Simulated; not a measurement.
# GaMg+ (triplet): wB97M-V, B2PLYP over vertical spin and charge gaps, def2-QZVPP

Aim: run GaMg+ (triplet) with these functionals over vertical spin and charge gaps, and hold them against the top wave-function level at the same points.

Method: def2-QZVPP, all electrons in the functionals, frozen cores in the correlation of double hybrids and RPA; program: unnamed code, Gaussian basis.

To be run: wB97M-V, B2PLYP, at charge 1, triplet; charge 0, doublet; charge 0, quartet; charge 1, singlet; charge 1, quintet.

10 further runs of the same task are left out: 10 set aside as unsound or not needed.

### 1 What is computed

The geometry is a PBE0/def2-TZVP stationary point (not a proven minimum). No spin-orbit coupling is included. The filled d shell of Ga may be among the frozen orbitals whatever the setting's name suggests; the logs give the count.

2 atoms, charge 1, spin multiplicity 3.

Atoms are counted from 1 here; the program's logs count them from 0.

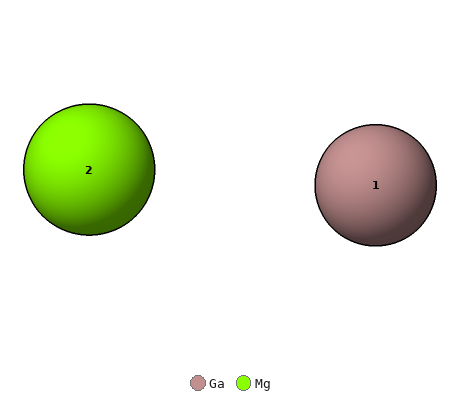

The geometry (gallium pink, magnesium green); atoms are numbered from 1 in the order of the file.

No dispersion term is added; wB97M-V holds VV10 nonlocal correlation.

The geometry shown and the zero of energy belong to the point charge 1, triplet. The yardstick, RCCSD(T), and other wave-function levels (R restricted, U unrestricted, valence and pair active spaces) come from earlier runs.

### 2 wB97M-V, charge 1, triplet

Contents of in.yaml:

```yaml
crystal:
  periodic: [false, false, false]
  atoms:
    - {symbol: Ga, position_ang: [0.000000, 0.000000, 0.000000]}
    - {symbol: Mg, position_ang: [0.000000, 0.000000, 3.413500]}
basis:
  gaussian: {orbitals: "def2-QZVPP.json"}
total_charge: 1
magnetization: {spin_polarized: true, initial_magnetization: 2}
hamiltonian: {xc: {name: wB97M-V}}
output: {orbitals: {seedname: orbitals}}
```

On the command line:

```bash
dft run in.yaml --threads 1 --pin off --events-out ev --progress --plain --max-ram 2393MiB
```

Log, shortened:

```text
Functional definition: wB97M-V
  name "wB97M-V"
  cite "Mardirossian & Head-Gordon, J. Chem. Phys. 144, 214110 (2016) doi:10.1063/1.4952647"
  cite "Becke, J. Chem. Phys. 107, 8554 (1997) doi:10.1063/1.475007"
  cite "Vydrov & Van Voorhis, J. Chem. Phys. 133, 244103 (2010) doi:10.1063/1.3521275"
  # Of w^i u^j: cxij and so on, Table III.
[...]
  gx(w, u) = 1 - cx + cx01*u + cx10*w
  gss(w, u) = css00 + css04*u^4 + css10*w + css20*w^2 + css43*w^4*u^3
  gos(w, u) = cos00 + cos10*w + (cos20 + cos21*u)*w^2 + (cos60 + cos61*u)*w^6
[...]
      + integral(e_c_pw_mod_opposite_spin*gos(b97_w_opposite, b97_u_opposite)) + vv10(b, c)
943 factors; their error is unknown
180 factors; integrals over basis functions are off by at most 1.2e-4 eV
[...]
mean field -57812.22368028 eV, -2124.5600337178 hartree, gradient 1.6e-5 eV, S^2 2.002674; 2 other end points of the search recorded, 0 dependent functions left out
reference -57812.22372921 eV, -2124.5600355159 hartree; 22, 20 occupied and 130, 132 virtual orbitals, 943 factors
Total energy: -57812.22372921 eV, -2124.5600355159 hartree
```

Wall time 73 s (1 thread of Arm Neoverse V2, shared host); peak memory 0.62 GiB.

From the report: ⟨S²⟩ of the determinant 2.003 (pure triplet: 2.00).

### 3 wB97M-V, charge 0, doublet

Changes to in.yaml since step 2:

```diff
@@ -7,4 +7,3 @@
   gaussian: {orbitals: "def2-QZVPP.json"}
-total_charge: 1
-magnetization: {spin_polarized: true, initial_magnetization: 2}
+magnetization: {spin_polarized: true, initial_magnetization: 1}
 hamiltonian: {xc: {name: wB97M-V}}
```

Launched as before.

Log, shortened:

```text
Functional definition: wB97M-V
  name "wB97M-V"
  cite "Mardirossian & Head-Gordon, J. Chem. Phys. 144, 214110 (2016) doi:10.1063/1.4952647"
  cite "Becke, J. Chem. Phys. 107, 8554 (1997) doi:10.1063/1.475007"
  cite "Vydrov & Van Voorhis, J. Chem. Phys. 133, 244103 (2010) doi:10.1063/1.3521275"
  # Of w^i u^j: cxij and so on, Table III.
[...]
  gx(w, u) = 1 - cx + cx01*u + cx10*w
  gss(w, u) = css00 + css04*u^4 + css10*w + css20*w^2 + css43*w^4*u^3
  gos(w, u) = cos00 + cos10*w + (cos20 + cos21*u)*w^2 + (cos60 + cos61*u)*w^6
[...]
      + integral(e_c_pw_mod_opposite_spin*gos(b97_w_opposite, b97_u_opposite)) + vv10(b, c)
943 factors; their error is unknown
180 factors; integrals over basis functions are off by at most 1.2e-4 eV
[...]
mean field -57819.34894244 eV, -2124.8218822723 hartree, gradient 6.0e-6 eV, S^2 0.753374; 1 other end points of the search recorded, 0 dependent functions left out
reference -57819.34898242 eV, -2124.8218837417 hartree; 22, 21 occupied and 130, 131 virtual orbitals, 943 factors
Total energy: -57819.34898242 eV, -2124.8218837417 hartree
```

Run time: 55 s. Hardware: 1 thread of Arm Neoverse V2, shared host; peak memory 0.63 GiB.

From the report: ⟨S²⟩ of the determinant 0.753 (pure doublet: 0.75).

From charge 1, triplet: -687.5 kJ/mol.

### 4 wB97M-V, charge 0, quartet

Changes to in.yaml since step 3:

```diff
@@ -7,3 +7,3 @@
   gaussian: {orbitals: "def2-QZVPP.json"}
-magnetization: {spin_polarized: true, initial_magnetization: 1}
+magnetization: {spin_polarized: true, initial_magnetization: 3}
 hamiltonian: {xc: {name: wB97M-V}}
```

The command is unchanged.

Log, shortened:

```text
Functional definition: wB97M-V
  name "wB97M-V"
  cite "Mardirossian & Head-Gordon, J. Chem. Phys. 144, 214110 (2016) doi:10.1063/1.4952647"
  cite "Becke, J. Chem. Phys. 107, 8554 (1997) doi:10.1063/1.475007"
  cite "Vydrov & Van Voorhis, J. Chem. Phys. 133, 244103 (2010) doi:10.1063/1.3521275"
  # Of w^i u^j: cxij and so on, Table III.
[...]
  gx(w, u) = 1 - cx + cx01*u + cx10*w
  gss(w, u) = css00 + css04*u^4 + css10*w + css20*w^2 + css43*w^4*u^3
  gos(w, u) = cos00 + cos10*w + (cos20 + cos21*u)*w^2 + (cos60 + cos61*u)*w^6
[...]
      + integral(e_c_pw_mod_opposite_spin*gos(b97_w_opposite, b97_u_opposite)) + vv10(b, c)
943 factors; their error is unknown
180 factors; integrals over basis functions are off by at most 1.2e-4 eV
[...]
mean field -57817.13744379 eV, -2124.7406111958 hartree, gradient 1.0e-5 eV, S^2 3.753362; 7 other end points of the search recorded, 0 dependent functions left out
reference -57817.13748010 eV, -2124.7406125303 hartree; 23, 20 occupied and 129, 132 virtual orbitals, 943 factors
Total energy: -57817.13748010 eV, -2124.7406125303 hartree
```

Run time: 87 s. Hardware: 1 thread of Arm Neoverse V2, shared host; peak memory 0.63 GiB.

From the report: ⟨S²⟩ of the determinant 3.753 (pure quartet: 3.75).

From charge 1, triplet: -474.1 kJ/mol.

### 5 wB97M-V, charge 1, singlet

Changes to in.yaml since step 4:

```diff
@@ -7,3 +7,4 @@
   gaussian: {orbitals: "def2-QZVPP.json"}
-magnetization: {spin_polarized: true, initial_magnetization: 3}
+total_charge: 1
+magnetization: {spin_polarized: true, initial_magnetization: 0}
 hamiltonian: {xc: {name: wB97M-V}}
```

The command is unchanged.

Log, shortened:

```text
Functional definition: wB97M-V
  name "wB97M-V"
  cite "Mardirossian & Head-Gordon, J. Chem. Phys. 144, 214110 (2016) doi:10.1063/1.4952647"
  cite "Becke, J. Chem. Phys. 107, 8554 (1997) doi:10.1063/1.475007"
  cite "Vydrov & Van Voorhis, J. Chem. Phys. 133, 244103 (2010) doi:10.1063/1.3521275"
  # Of w^i u^j: cxij and so on, Table III.
[...]
  gx(w, u) = 1 - cx + cx01*u + cx10*w
  gss(w, u) = css00 + css04*u^4 + css10*w + css20*w^2 + css43*w^4*u^3
  gos(w, u) = cos00 + cos10*w + (cos20 + cos21*u)*w^2 + (cos60 + cos61*u)*w^6
[...]
      + integral(e_c_pw_mod_opposite_spin*gos(b97_w_opposite, b97_u_opposite)) + vv10(b, c)
943 factors; their error is unknown
180 factors; integrals over basis functions are off by at most 1.2e-4 eV
[...]
mean field -57814.01083139 eV, -2124.6257103094 hartree, gradient 2.3e-5 eV, S^2 0.000000; 1 other end points of the search recorded, 0 dependent functions left out
reference -57814.01088225 eV, -2124.6257121785 hartree; 21, 21 occupied and 131, 131 virtual orbitals, 943 factors
Total energy: -57814.01088225 eV, -2124.6257121785 hartree
```

Wall time 22 s (1 thread of Arm Neoverse V2, shared host); peak memory 0.48 GiB.

From the report: ⟨S²⟩ of the determinant 0.000 (pure singlet: 0.00).

From charge 1, triplet: -172.4 kJ/mol.

### 6 wB97M-V, charge 1, quintet

Changes to in.yaml since step 5:

```diff
@@ -8,3 +8,3 @@
 total_charge: 1
-magnetization: {spin_polarized: true, initial_magnetization: 0}
+magnetization: {spin_polarized: true, initial_magnetization: 4}
 hamiltonian: {xc: {name: wB97M-V}}
```

The command is unchanged.

Log, shortened:

```text
Functional definition: wB97M-V
  name "wB97M-V"
  cite "Mardirossian & Head-Gordon, J. Chem. Phys. 144, 214110 (2016) doi:10.1063/1.4952647"
  cite "Becke, J. Chem. Phys. 107, 8554 (1997) doi:10.1063/1.475007"
  cite "Vydrov & Van Voorhis, J. Chem. Phys. 133, 244103 (2010) doi:10.1063/1.3521275"
  # Of w^i u^j: cxij and so on, Table III.
[...]
  gx(w, u) = 1 - cx + cx01*u + cx10*w
  gss(w, u) = css00 + css04*u^4 + css10*w + css20*w^2 + css43*w^4*u^3
  gos(w, u) = cos00 + cos10*w + (cos20 + cos21*u)*w^2 + (cos60 + cos61*u)*w^6
[...]
      + integral(e_c_pw_mod_opposite_spin*gos(b97_w_opposite, b97_u_opposite)) + vv10(b, c)
943 factors; their error is unknown
180 factors; integrals over basis functions are off by at most 1.2e-4 eV
[...]
mean field -57807.16957683 eV, -2124.3742988416 hartree, gradient 7.5e-6 eV, S^2 6.001112; 3 other end points of the search recorded, 0 dependent functions left out
reference -57807.16962326 eV, -2124.3743005478 hartree; 23, 19 occupied and 129, 133 virtual orbitals, 943 factors
Total energy: -57807.16962326 eV, -2124.3743005478 hartree
```

Wall time 68 s (1 thread of Arm Neoverse V2, shared host); peak memory 0.61 GiB.

From the report: ⟨S²⟩ of the determinant 6.001 (pure quintet: 6.00).

From charge 1, triplet: +487.6 kJ/mol.

### 7 B2PLYP, charge 1, triplet

Contents of in.yaml:

```yaml
crystal:
  periodic: [false, false, false]
  atoms:
    - {symbol: Ga, position_ang: [0.000000, 0.000000, 0.000000]}
    - {symbol: Mg, position_ang: [0.000000, 0.000000, 3.413500]}
basis:
  gaussian: {orbitals: "def2-QZVPP.json"}
total_charge: 1
magnetization: {spin_polarized: true, initial_magnetization: 2}
hamiltonian: {xc: {name: B2PLYP}}
correlation: {electrons: outside_noble_gas}
```

Launched as before.

Log, shortened:

```text
Functional definition: B2PLYP
  name "B2PLYP"
  cite "Grimme, J. Chem. Phys. 124, 034108 (2006) doi:10.1063/1.2148954"
  cite "Becke, Phys. Rev. A 38, 3098 (1988) doi:10.1103/PhysRevA.38.3098"
  cite "Lee, Yang & Parr, Phys. Rev. B 37, 785 (1988) doi:10.1103/PhysRevB.37.785"
[...]
1024 factors; integrals over basis functions are off by at most 8.0e-4 eV
[...]
mean field -57800.83931143 eV, -2124.1416658788 hartree, gradient 2.3e-7 eV, S^2 2.007423; 3 other end points of the search recorded, 0 dependent functions left out
19 core orbitals not correlated: weight in the atoms' cores, before any rotation towards them, 1.000 or more for the frozen orbitals, at most 0.000 for the correlated occupied ones
reference -57800.83945355 eV, -2124.1416711017 hartree; 3, 1 occupied and 130, 132 virtual orbitals, 1024 factors
second order -1.32298235 eV of doubles, -0.00000000 eV of singles
Total energy: -57801.19665878 eV, -2124.1547981519 hartree
```

It took 20 s on 1 thread of Arm Neoverse V2, shared host; peak memory 0.37 GiB.

From the report: ⟨S²⟩ of the determinant 2.007 (pure triplet: 2.00).

### 8 B2PLYP, charge 0, doublet

Changes to in.yaml since step 7:

```diff
@@ -7,4 +7,3 @@
   gaussian: {orbitals: "def2-QZVPP.json"}
-total_charge: 1
-magnetization: {spin_polarized: true, initial_magnetization: 2}
+magnetization: {spin_polarized: true, initial_magnetization: 1}
 hamiltonian: {xc: {name: B2PLYP}}
```

Launched as before.

Log, shortened:

```text
Functional definition: B2PLYP
  name "B2PLYP"
  cite "Grimme, J. Chem. Phys. 124, 034108 (2006) doi:10.1063/1.2148954"
  cite "Becke, Phys. Rev. A 38, 3098 (1988) doi:10.1103/PhysRevA.38.3098"
  cite "Lee, Yang & Parr, Phys. Rev. B 37, 785 (1988) doi:10.1103/PhysRevB.37.785"
[...]
1024 factors; integrals over basis functions are off by at most 8.0e-4 eV
[...]
mean field -57807.42574319 eV, -2124.3837127819 hartree, gradient 2.7e-6 eV, S^2 0.758625; 6 other end points of the search recorded, 0 dependent functions left out
19 core orbitals not correlated: weight in the atoms' cores, before any rotation towards them, 1.000 or more for the frozen orbitals, at most 0.000 for the correlated occupied ones
reference -57807.42586289 eV, -2124.3837171806 hartree; 3, 2 occupied and 130, 131 virtual orbitals, 1024 factors
second order -2.40968187 eV of doubles, -0.00000000 eV of singles
Total energy: -57808.07647699 eV, -2124.4076268080 hartree
```

Wall time 28 s (1 thread of Arm Neoverse V2, shared host); peak memory 0.39 GiB.

From the report: ⟨S²⟩ of the determinant 0.759 (pure doublet: 0.75).

From charge 1, triplet: -663.8 kJ/mol.

### 9 B2PLYP, charge 0, quartet

Changes to in.yaml since step 8:

```diff
@@ -7,3 +7,3 @@
   gaussian: {orbitals: "def2-QZVPP.json"}
-magnetization: {spin_polarized: true, initial_magnetization: 1}
+magnetization: {spin_polarized: true, initial_magnetization: 3}
 hamiltonian: {xc: {name: B2PLYP}}
```

Same command.

Log, shortened:

```text
Functional definition: B2PLYP
  name "B2PLYP"
  cite "Grimme, J. Chem. Phys. 124, 034108 (2006) doi:10.1063/1.2148954"
  cite "Becke, Phys. Rev. A 38, 3098 (1988) doi:10.1103/PhysRevA.38.3098"
  cite "Lee, Yang & Parr, Phys. Rev. B 37, 785 (1988) doi:10.1103/PhysRevB.37.785"
[...]
1024 factors; integrals over basis functions are off by at most 8.0e-4 eV
[...]
mean field -57805.69102356 eV, -2124.3199630111 hartree, gradient 1.2e-6 eV, S^2 3.756542; 14 other end points of the search recorded, 0 dependent functions left out
19 core orbitals not correlated: weight in the atoms' cores, before any rotation towards them, 1.000 or more for the frozen orbitals, at most 0.000 for the correlated occupied ones
reference -57805.69114549 eV, -2124.3199674921 hartree; 4, 1 occupied and 129, 132 virtual orbitals, 1024 factors
second order -1.88378534 eV of doubles, -0.00000000 eV of singles
Total energy: -57806.19976754 eV, -2124.3386590074 hartree
```

Run time: 60 s. Hardware: 1 thread of Arm Neoverse V2, shared host; peak memory 0.46 GiB.

From the report: ⟨S²⟩ of the determinant 3.757 (pure quartet: 3.75).

From charge 1, triplet: -482.7 kJ/mol.

### 10 B2PLYP, charge 1, singlet

Changes to in.yaml since step 9:

```diff
@@ -7,3 +7,4 @@
   gaussian: {orbitals: "def2-QZVPP.json"}
-magnetization: {spin_polarized: true, initial_magnetization: 3}
+total_charge: 1
+magnetization: {spin_polarized: true, initial_magnetization: 0}
 hamiltonian: {xc: {name: B2PLYP}}
```

Launched as before.

Log, shortened:

```text
Functional definition: B2PLYP
  name "B2PLYP"
  cite "Grimme, J. Chem. Phys. 124, 034108 (2006) doi:10.1063/1.2148954"
  cite "Becke, Phys. Rev. A 38, 3098 (1988) doi:10.1103/PhysRevA.38.3098"
  cite "Lee, Yang & Parr, Phys. Rev. B 37, 785 (1988) doi:10.1103/PhysRevB.37.785"
[...]
1024 factors; integrals over basis functions are off by at most 8.0e-4 eV
[...]
mean field -57802.27385170 eV, -2124.1943842616 hartree, gradient 8.7e-6 eV, S^2 0.000000; 6 other end points of the search recorded, 0 dependent functions left out
19 core orbitals not correlated: weight in the atoms' cores, before any rotation towards them, 1.000 or more for the frozen orbitals, at most 0.000 for the correlated occupied ones
reference -57802.27398478 eV, -2124.1943891520 hartree; 2, 2 occupied and 131, 131 virtual orbitals, 1024 factors
second order -2.10399761 eV of doubles, -0.00000000 eV of singles
Total energy: -57802.84206413 eV, -2124.2152656833 hartree
```

Run time: 20 s. Hardware: 1 thread of Arm Neoverse V2, shared host; peak memory 0.37 GiB.

From the report: ⟨S²⟩ of the determinant 0.000 (pure singlet: 0.00).

From charge 1, triplet: -158.8 kJ/mol.

### 11 B2PLYP, charge 1, quintet

Changes to in.yaml since step 10:

```diff
@@ -8,3 +8,3 @@
 total_charge: 1
-magnetization: {spin_polarized: true, initial_magnetization: 0}
+magnetization: {spin_polarized: true, initial_magnetization: 4}
 hamiltonian: {xc: {name: B2PLYP}}
```

Same command.

Log, shortened:

```text
Functional definition: B2PLYP
  name "B2PLYP"
  cite "Grimme, J. Chem. Phys. 124, 034108 (2006) doi:10.1063/1.2148954"
  cite "Becke, Phys. Rev. A 38, 3098 (1988) doi:10.1103/PhysRevA.38.3098"
  cite "Lee, Yang & Parr, Phys. Rev. B 37, 785 (1988) doi:10.1103/PhysRevB.37.785"
[...]
1024 factors; integrals over basis functions are off by at most 8.0e-4 eV
[...]
mean field -57796.14852805 eV, -2123.9692827694 hartree, gradient 5.2e-7 eV, S^2 6.001148; 5 other end points of the search recorded, 0 dependent functions left out
19 core orbitals not correlated: weight in the atoms' cores, before any rotation towards them, 1.000 or more for the frozen orbitals, at most 0.000 for the correlated occupied ones
reference -57796.14868303 eV, -2123.9692884646 hartree; 4, 0 occupied and 129, 133 virtual orbitals, 1024 factors
second order -0.38817306 eV of doubles, -0.00000000 eV of singles
Total energy: -57796.25348975 eV, -2123.9731400407 hartree
```

Wall time 25 s (1 thread of Arm Neoverse V2, shared host); peak memory 0.37 GiB.

From the report: ⟨S²⟩ of the determinant 6.001 (pure quintet: 6.00).

From charge 1, triplet: +476.9 kJ/mol.

### 12 The comparison

No level is safe as a reference over these points; RCCSD(T) serves as a yardstick only. It comes from earlier runs at the same points. Energies in kJ/mol, counted from charge 1, triplet; blanks weren't run or aren't comparable.

```csv
level,adding an electron (doublet),adding an electron (quartet),triplet to singlet,triplet to quintet
RCCSD(T),-662.5,-497.3,-152.7,428.1
wB97M-V,-687.5,-474.1,-172.4,487.6
B2PLYP,-663.8,-482.7,-158.8,476.9
```

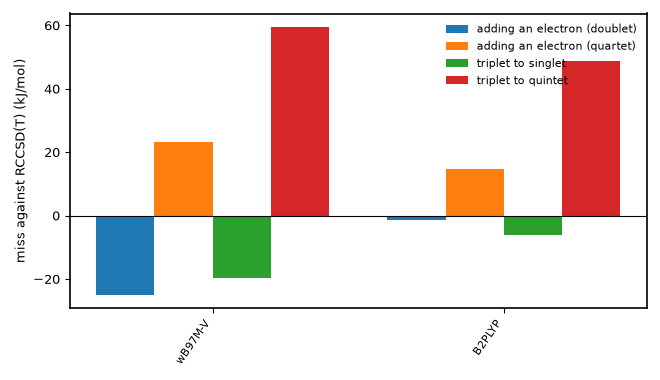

Misses of the gaps against RCCSD(T).

Largest miss and mean time a point (RCCSD(T) took 3 min a point; shared hosts):

```csv
level,largest miss (kJ/mol),where,time a point
wB97M-V,+59.5,triplet to quintet,61 s
B2PLYP,+48.8,triplet to quintet,30 s
```

### 13 What came out

| quantity | value |
| --- | --- |
| adding an electron (doublet), RCCSD(T) | -662.5 kJ/mol |
| adding an electron (quartet), RCCSD(T) | -497.3 kJ/mol |
| triplet to singlet, RCCSD(T) | -152.7 kJ/mol |
| triplet to quintet, RCCSD(T) | 428.1 kJ/mol |
| largest miss, wB97M-V | +59.5 kJ/mol (triplet to quintet) |
| largest miss, B2PLYP | +48.8 kJ/mol (triplet to quintet) |

Of the functionals, B2PLYP keep the smallest largest miss at the points compared (at most 48.8 kJ/mol) and wB97M-V strays most (59.5 kJ/mol, at triplet to quintet). Functionals and the yardstick converge differently with the basis, so part of each miss in def2-QZVPP is the basis. The yardstick itself may be off where one determinant is a poor start.
